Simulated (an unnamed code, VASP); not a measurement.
# Hf2SiSe2 in two plane-wave programs, part 2 of 2

Aim: how closely do two programs agree when they are given the same cell, functional and k mesh?  The structure shown is the end of the VASP relaxation below.

VASP 6.6.1 and the unnamed code.

So far: The structure; VASP: relaxation, PBE.

## (3) the unnamed code: single point, PBE

Level of this step: the unnamed code beside VASP: Kohn-Sham DFT, plane waves, PBE (unnamed code).

The unnamed code runs on its default PAW (the set named soft_2) files.

The same cell, functional, mesh and smearing now go to the unnamed code, which takes its cutoff from its data sets.

input.yaml reads:

```yaml
crystal:
  lattice:
    - [3.63, 0.0, 0.0]
    - [0.0, 3.63, 0.0]
    - [0.0, 0.0, 27.33024]
  atoms:
    - { symbol: Hf, position: [0.0, 0.5, 0.2744213] }
    - { symbol: Hf, position: [0.5, 0.0, 0.421154] }
    - { symbol: Hf, position: [0.0, 0.5, 0.57270441] }
    - { symbol: Hf, position: [0.5, 0.0, 0.7104413] }
    - { symbol: Se, position: [0.5, 0.0, 0.31277881] }
    - { symbol: Se, position: [0.0, 0.5, 0.38279649] }
    - { symbol: Se, position: [0.5, 0.0, 0.6150547] }
    - { symbol: Se, position: [0.0, 0.5, 0.74294642] }
    - { symbol: Si, position: [0.0, 0.0, 0.49790907] }
    - { symbol: Si, position: [0.5, 0.5, 0.49790907] }
hamiltonian:
  xc: pbe
  pseudopotentials: { kind: paw }
kpoints:
  mp_grid: { grid: [4, 4, 1] }
scf:
  occupations: { method: gaussian, width: 0.05 }
  n_extra_bands: 6
efield:
  axis: 3
  dipole_correction: true
  ramp_width: 0.04
output:
  forces: true
  eigenvalues: true
```

Launch:

```
> dft run input.yaml --threads 4 --pin off --max-ram 9216MiB --backend cpu --events-out ev --progress --plain --runs-dir out
```

Numbers of over 12 decimals in the logs are rounded to 6 here.

The program printed:

```text
scf.n_extra_bands = 6 over 88 filled bands (N_el = 176.0): the run solves 94 bands
Engine: dft, aarch64-unknown-linux-gnu
Pseudopotentials: kind: paw
Pseudopotential: Hf, paw, valence charge 26, recommended cutoff 420 eV (normal), Hf.paw
Pseudopotential: Se, paw, valence charge 16, recommended cutoff 420 eV (normal), Se.paw
Pseudopotential: Si, paw, valence charge 4, recommended cutoff 420 eV (normal), Si.paw
Functional definition: PBE
  parameter kappa = 0.804
  parameter beta = 0.066725
  exchange = pbe_x(kappa = kappa, mu = beta*pi^2/3)
  correlation = pbe_c(beta = beta)
Crystal: 10 atoms, lattice volume = 360.128 Å³
Basis set: ecut = 420 eV, 6971 PW (Γ), exchange–correlation on 50×50×384 points (8 copies of the dense FFT grid, shifted against one another)
Bands: 94, of which v1, the nominal top of the filled ones, is band 88 counted from 1 (87 counted from 0)
Symmetry: 8 space group operations
Space group: P4mm (ITA 99), of the structure as read, at distance tolerance 7.1e-5 Å
k-points: 6 of 16
Non-local potential: Hf, projectors of the file, l = 0: 3, l = 1: 2, l = 2: 2, l = 3: 3
Non-local potential: Se, projectors of the file, l = 0: 2, l = 1: 2, l = 2: 3, l = 3: 1
Non-local potential: Si, projectors of the file, l = 0: 2, l = 1: 2, l = 2: 2
PAW form: soft (Blöchl's): semilocal exchange-correlation on the pseudo side does not see the compensation charge
PAW one-centre angular grid: Hf, 590 points (default); XC on 64 Gauss nodes
PAW one-centre angular grid: Se, 590 points (default); XC on 64 Gauss nodes
PAW one-centre angular grid: Si, 110 points (default); XC on 64 Gauss nodes
Initial density: superposition of atomic densities (neutral atoms: chi_scale 0, normalization atom), corrected by the library's trained network
Initial wavefunctions: pseudopotential atomic-orbital guess
Functional: x = pbe(κ = 0.804, μ = 0.219515), c = pbe(β = 0.066725)
SCF iter   1: F=—  HF=-86040.559383 eV  |F-HF|=—  |Δ(HF+E_count)|=         —  Δρ=1.34e-2  dr2=3.41e1  ethr=1.77e-3  p=-0.006 e·Å  D=-3.00e-3 V/Å  ΔV_dip=0.08 eV  dr2_dipole=2.96e1  V_vac-E_F(+/−)=3.90/3.82 eV  ⟨swp⟩=7.5  Hψ=2260  notcnv=0
efield: sawtooth ramp at fractional position 0.9887 (placed from the atoms, in the widest stretch of the axis that holds none; the zero of the levels goes with the place), width 0.0400; the density the first Hamiltonian is built on has a dipole p = -0.006 e·Å; the dipole correction subtracts the counter field D = -3.00e-3 V/Å, which shifts the + side's vacuum level by +0.08 eV against the − side's; the planar-averaged density in the ramp window peaks in size at 7.2e-5 e/Å³
preconditioner: auto → LDOS  [metal: Δε(μ)=0.047 eV  Ē_g=10.506 eV  σ=0.050 eV  W_gap=0.47  n_scr=80 (ndim 8)  ℏωp=20.0 eV  f_vac=0.417  D(μ)=11.30/eV (n_scr^D=80)  β→1.0]
SCF iter   2: F=—  HF=-86040.613098 eV  |F-HF|=—  |Δ(HF+E_count)|=   5.37e-2  Δρ=1.46e-2  dr2=3.85e1  ethr=1.77e-3  p=0.045 e·Å  D=2.27e-2 V/Å  ΔV_dip=-0.62 eV  dr2_dipole=3.14e1  V_vac-E_F(+/−)=3.76/4.38 eV  ⟨swp⟩=3.0  Hψ=763  notcnv=0  defer=5
SCF iter   3: F=—  HF=-86040.328737 eV  |F-HF|=—  |Δ(HF+E_count)|=   2.84e-1  Δρ=7.01e-3  dr2=6.47e0  ethr=1.77e-3  p=0.027 e·Å  D=1.38e-2 V/Å  ΔV_dip=-0.38 eV  dr2_dipole=4.89e0  V_vac-E_F(+/−)=3.80/4.17 eV  ⟨swp⟩=2.2  Hψ=830  notcnv=0  defer=5
SCF iter   4: F=—  HF=-86040.277337 eV  |F-HF|=—  |Δ(HF+E_count)|=   5.14e-2  Δρ=2.63e-3  dr2=1.40e0  ethr=1.77e-3  p=0.021 e·Å  D=1.08e-2 V/Å  ΔV_dip=-0.29 eV  dr2_dipole=1.35e0  V_vac-E_F(+/−)=3.84/4.13 eV  ⟨swp⟩=2.2  Hψ=706  notcnv=0  defer=5
SCF iter   5: F=—  HF=-86040.272310 eV  |F-HF|=—  |Δ(HF+E_count)|=   5.03e-3  Δρ=1.28e-3  dr2=2.33e-1  ethr=7.96e-4  p=0.030 e·Å  D=1.51e-2 V/Å  ΔV_dip=-0.41 eV  dr2_dipole=1.62e-1  V_vac-E_F(+/−)=3.80/4.21 eV  ⟨swp⟩=1.2  Hψ=684  notcnv=0  defer=5
SCF iter   6: F=—  HF=-86040.271335 eV  |F-HF|=—  |Δ(HF+E_count)|=   9.75e-4  Δρ=3.94e-4  dr2=8.60e-3  ethr=1.32e-4  p=0.030 e·Å  D=1.51e-2 V/Å  ΔV_dip=-0.41 eV  dr2_dipole=5.83e-3  V_vac-E_F(+/−)=3.80/4.21 eV  ⟨swp⟩=1.2  Hψ=563  notcnv=0  defer=5
SCF iter   7: F=—  HF=-86040.271171 eV  |F-HF|=—  |Δ(HF+E_count)|=   1.65e-4  Δρ=2.45e-4  dr2=4.26e-3  ethr=4.88e-6  p=0.032 e·Å  D=1.61e-2 V/Å  ΔV_dip=-0.44 eV  dr2_dipole=2.87e-3  V_vac-E_F(+/−)=3.78/4.22 eV  ⟨swp⟩=1.7  Hψ=618  notcnv=0  defer=5
SCF iter   8: F=—  HF=-86040.271074 eV  |F-HF|=—  |Δ(HF+E_count)|=   9.68e-5  Δρ=1.30e-4  dr2=9.82e-4  ethr=2.42e-6  p=0.034 e·Å  D=1.70e-2 V/Å  ΔV_dip=-0.46 eV  dr2_dipole=6.97e-4  V_vac-E_F(+/−)=3.77/4.23 eV  ⟨swp⟩=1.7  Hψ=589  notcnv=0  defer=5
SCF iter   9: F=—  HF=-86040.271080 eV  |F-HF|=—  |Δ(HF+E_count)|=   6.75e-6  Δρ=8.96e-5  dr2=1.09e-3  ethr=5.58e-7  p=0.034 e·Å  D=1.73e-2 V/Å  ΔV_dip=-0.47 eV  dr2_dipole=1.02e-3  V_vac-E_F(+/−)=3.76/4.24 eV  ⟨swp⟩=2.0  Hψ=706  notcnv=0  defer=5
SCF iter  10: F=—  HF=-86040.271068 eV  |F-HF|=—  |Δ(HF+E_count)|=   1.28e-5  Δρ=2.91e-5  dr2=1.98e-5  ethr=5.58e-7  p=0.035 e·Å  D=1.74e-2 V/Å  ΔV_dip=-0.48 eV  dr2_dipole=1.57e-5  V_vac-E_F(+/−)=3.76/4.24 eV  ⟨swp⟩=1.0  Hψ=559  notcnv=0  defer=5
SCF iter  11: F=—  HF=-86040.270842 eV  |F-HF|=—  |Δ(HF+E_count)|=   2.26e-4  Δρ=2.64e-5  dr2=1.37e-4  ethr=1.12e-8  p=0.035 e·Å  D=1.74e-2 V/Å  ΔV_dip=-0.48 eV  dr2_dipole=1.28e-4  V_vac-E_F(+/−)=3.76/4.24 eV  ⟨swp⟩=2.0  Hψ=677  notcnv=0  defer=5
SCF iter  12: F=—  HF=-86040.270842 eV  |F-HF|=—  |Δ(HF+E_count)|=   2.24e-7  Δρ=1.62e-5  dr2=3.56e-5  ethr=1.12e-8  p=0.035 e·Å  D=1.74e-2 V/Å  ΔV_dip=-0.48 eV  dr2_dipole=2.91e-5  V_vac-E_F(+/−)=3.76/4.24 eV  ⟨swp⟩=1.5  Hψ=577  notcnv=0  defer=5
SCF iter  13: F=—  HF=-86040.270842 eV  |F-HF|=—  |Δ(HF+E_count)|=   5.60e-8  Δρ=6.82e-6  dr2=4.17e-6  ethr=1.12e-8  p=0.035 e·Å  D=1.74e-2 V/Å  ΔV_dip=-0.47 eV  dr2_dipole=3.31e-6  V_vac-E_F(+/−)=3.76/4.24 eV  ⟨swp⟩=1.0  Hψ=559  notcnv=0  defer=5
SCF iter  14: F=—  HF=-86040.270842 eV  |F-HF|=—  |Δ(HF+E_count)|=   1.61e-8  Δρ=2.26e-6  dr2=1.10e-7  ethr=2.37e-9  p=0.035 e·Å  D=1.74e-2 V/Å  ΔV_dip=-0.47 eV  dr2_dipole=3.85e-8  V_vac-E_F(+/−)=3.76/4.24 eV  ⟨swp⟩=1.0  Hψ=559  notcnv=0  defer=5
SCF iter  15: F=—  HF=-86040.270842 eV  |F-HF|=—  |Δ(HF+E_count)|=   1.86e-9  Δρ=1.95e-6  dr2=2.39e-7  ethr=5.68e-11  p=0.035 e·Å  D=1.73e-2 V/Å  ΔV_dip=-0.47 eV  dr2_dipole=2.02e-7  V_vac-E_F(+/−)=3.76/4.24 eV  ⟨swp⟩=8.8  Hψ=2266  notcnv=0
SCF iter  16: F=-86040.270841 eV  HF=-86040.270842 eV  |F-HF|=1.13e-7  |Δ(HF+E_count)|=  2.62e-10  Δρ=1.19e-6  dr2=6.53e-8  ethr=5.68e-11  p=0.035 e·Å  D=1.73e-2 V/Å  ΔV_dip=-0.47 eV  dr2_dipole=4.73e-8  V_vac-E_F(+/−)=3.76/4.24 eV  ⟨swp⟩=3.0  Hψ=2006  notcnv=0
SCF 1 converged in 16 iterations: F = -86040.270841 eV  dr2 = 6.53e-8
  greatest PAW one-centre occupation: 1.000 electrons in one spin orbital (limit 2), on the Se atom at site 7 (counted from 0), in its partial waves of l = 2
SCF converged after 16 iterations
Free energy (F): -86040.270841 eV
Harris-Foulkes:  -86040.270842 eV  (|F-HF|=1.13e-7)
Internal energy: -86040.246631 eV  (E = F + TS)
E sigma→0 (E₀):  -86040.258736 eV
Entropy (-TS):   -0.024211 eV (-2.421 meV/atom)
Fermi energy:    6.932093 eV
Dipole field:    D = 0.017561 V/Å  (p = 0.034950 e·Å, saw-weighted, corrected)
Work function:   Φ+ = 3.7614 eV   Φ− = 4.2413 eV
Levels:          The Fermi level and band energies are counted from a zero that moves with the ramp; work functions are not
--- Per-component energies (eV) ---
  E_band       = -2980.060279
  E_kinetic    = 2248.689597
  E_local      = -214786.884362  (includes V_loc(G=0)·N_el)
  E_nonlocal   = -7311.455670
  E_hartree    = 105921.838746
  E_xc         = -1727.167704
  E_vxc        = -1551.717813  (∫ρ·V_xc dr)
  E_paw        = -36375.173735  (= ΣΔE_a)
  E_vpaw       = 6577.020029  (= ΣTr[D̂ρ^β])
  E_aug_tail   = -0.002375  (compensation charges beyond the density's cutoff)
  E_efield     = 0.000307  (sawtooth field / dipole correction)
  E_vefield    = 0.596290  (∫n·V_field dr)
  E_ewald      = 65989.908564
  E_smearing   = -0.024211  (= −TS)
  E_closure    = -0.000000  (closes the sum)
  Σ components = -86040.270841   (vs F -86040.270841, Δ=0.00e0)
--- Forces (eV/Å), atoms counted from 1 ---
  atom   1  Hf    -0.00000000     0.00000000     0.46451211
  atom   2  Hf    -0.00000000     0.00000000     0.22984142
  atom   3  Hf     0.00000000     0.00000000     0.00924423
  atom   4  Hf    -0.00000000     0.00000000     0.01800076
  atom   5  Se    -0.00000000     0.00000000    -0.71380119
  atom   6  Se    -0.00000000     0.00000000    -0.10287522
  atom   7  Se    -0.00000000     0.00000000     0.02856912
  atom   8  Se     0.00000000     0.00000000     0.07980986
  atom   9  Si    -0.00000000     0.00000000    -0.00666683
  atom  10  Si     0.00000000     0.00000000    -0.00666683
  max |Σ_I F_I| component: 3.26e-5 eV/Å
--- Band table (eV; the first three rows and the last of 6) ---
  k-point 0: bands = [... 84 lower, 5.1294, 5.2888, 5.2888, 5.3612, 6.8076, 6.9682, 7.6659, 8.2509, ... 2 higher]
  k-point 1: bands = [... 84 lower, 5.3274, 5.6961, 6.6035, 6.8638, 6.9105, 7.3081, 7.7758, 7.8874, ... 2 higher]
  k-point 2: bands = [... 84 lower, 5.9823, 6.2420, 6.3378, 6.5910, 6.9516, 7.6488, 7.7966, 7.8396, ... 2 higher]
  k-point 5: bands = [... 84 lower, 4.7846, 4.7846, 7.4465, 7.4465, 7.4615, 7.7135, 7.7355, 7.7355, ... 2 higher]
```

Elapsed: 6.2 s, on 4 threads of Arm Neoverse V2, shared host; peak memory 0.99 GiB; 23 s of CPU time.

## (4) Comparison

Known differences besides the PAW data sets themselves: the data sets hold 176 valence electrons in the unnamed code (default PAW (the set named soft_2) files) and 48 in VASP; the cutoff is 420 eV in the unnamed code and 300 eV in VASP (PREC = Normal); VASP leaves aspherical gradient terms in its spheres out (LASPH is not set), the unnamed code keeps them. Total energies have different zeros and are not compared.

Forces (eV/Å; atoms numbered as in POSCAR):

```csv
atom,"unnamed code x, y, z","VASP x, y, z"
Hf1,"0.000, 0.000, 0.465","0.000, 0.000, 0.611"
Hf2,"0.000, 0.000, 0.230","0.000, 0.000, 0.205"
Hf3,"0.000, 0.000, 0.009","0.000, 0.000, 0.000"
Hf4,"0.000, 0.000, 0.018","0.000, 0.000, 0.029"
Se5,"0.000, 0.000, -0.714","0.000, 0.000, -0.788"
Se6,"0.000, 0.000, -0.103","0.000, 0.000, -0.090"
Se7,"0.000, 0.000, 0.029","0.000, 0.000, 0.024"
Se8,"0.000, 0.000, 0.080","0.000, 0.000, 0.010"
Si9,"0.000, 0.000, -0.007","0.000, 0.000, 0.000"
Si10,"0.000, 0.000, -0.007","0.000, 0.000, 0.000"
```

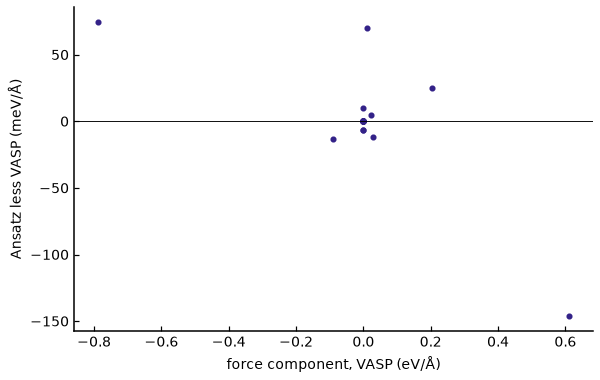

Difference of the force components against their size.

The forces differ by 33 meV/Å r.m.s., which is 17.8 % of the r.m.s. force of 0.19 eV/Å (both taken over all components, held atoms included).

## (5) Looking for the cause

The difference is large enough to ask for its cause, so further runs change the set-up of one program at a time, as the table lists.

```
                                        run  r.m.s. force difference (meV/Å)
                                   as above                               33
   unnamed's larger PAW set (cutoff 620 eV)                               34
norm-conserving potentials (cutoff 1170 eV)                               33
```

Wall times of the further runs, in the table's order: the unnamed code 14 s and the unnamed code 40 s, on 4 threads of Arm Neoverse V2, shared host.

## (6) Results

```json
{"r.m.s. force difference (single point, PBE)": "33 meV/Å"}
```

What this shows: The r.m.s. force difference is 33 meV/Å (single point, PBE), beyond the 12 meV/Å picked in this series as the mark of a large difference. For single point, PBE: no further run halves the r.m.s. force difference; only the unnamed code's side was varied, and the unnamed code's runs with other potentials lie closer to each other than to VASP, which for this quantity points to VASP's side; this was not tested here. Differences of this kind measure data sets and numerical settings, not the functional's error against experiment.

[Lines on the potential files, build, host, timing and source positions are cut from VASP's logs without a mark.]

[Logs are printed without paths, hosts, clocks, repeated set-up lines and the standing remarks that a program may print on its own settings, such as how far it seeks lower states.]

[Hosts, paths, dates, database ids (printed as entryN), source tags and the programs' standing remarks are cut or masked in the printed files.]
